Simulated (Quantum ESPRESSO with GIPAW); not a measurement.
# Reading a static ¹⁹F powder pattern: MgF₂

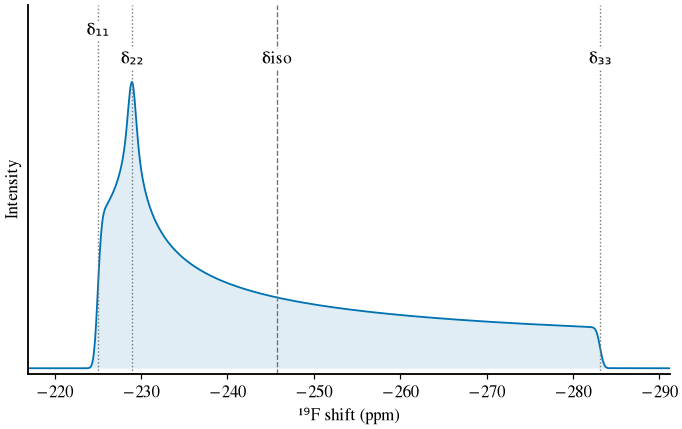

MgF₂, monoclinic, space group C2/m (No. 12). GIPAW with PBEsol, as programmed for Quantum ESPRESSO, gave the shielding tensors, after the atoms had been relaxed in the given cell. Shifts (zero: CFCl₃) follow from the shieldings by a line fitted to 13 measured values of other solids, which scatter about it by 7.0 ppm. The plot shows what one of the F sites, F(3), would give in a powder that doesn't spin, from the shielding tensor alone; couplings to other nuclei are left out, and 0.83 ppm of broadening is added. The tensor is scaled by the slope of the line, as the shift is.

F(3) has two Mg at 1.89 Å. The pattern's two ends give δ₁₁ = −225.0 ppm and δ₃₃ = −283.1 ppm, its peak δ₂₂ = −229.0 ppm. The span is 58.1 ppm and the skew 0.86; the mean of the three, −245.7 ppm, is where the line stands under fast magic-angle spinning. This is not the usual form of MgF₂, which has the space group P4₂/mnm.

Unless a measurement is named, the values are calculated.

Wall times in the study that this comes from, which may hold more runs than are used here (PBEsol, MgF2, 6 atoms, k-mesh 5×5×4, cutoff 65 Ry), all on 4 MPI ranks of Arm Neoverse V2, shared host:

| program | run | wall time |
| --- | --- | --- |
| Quantum ESPRESSO's pw.x | SCF | 37 s |
| Quantum ESPRESSO's gipaw.x | NMR shieldings | 15 min |

Each time is that of one step. Some steps read the files of earlier runs, which need not all be listed here.

[This study's Quantum ESPRESSO runs used a patched development version (8.0dev).]
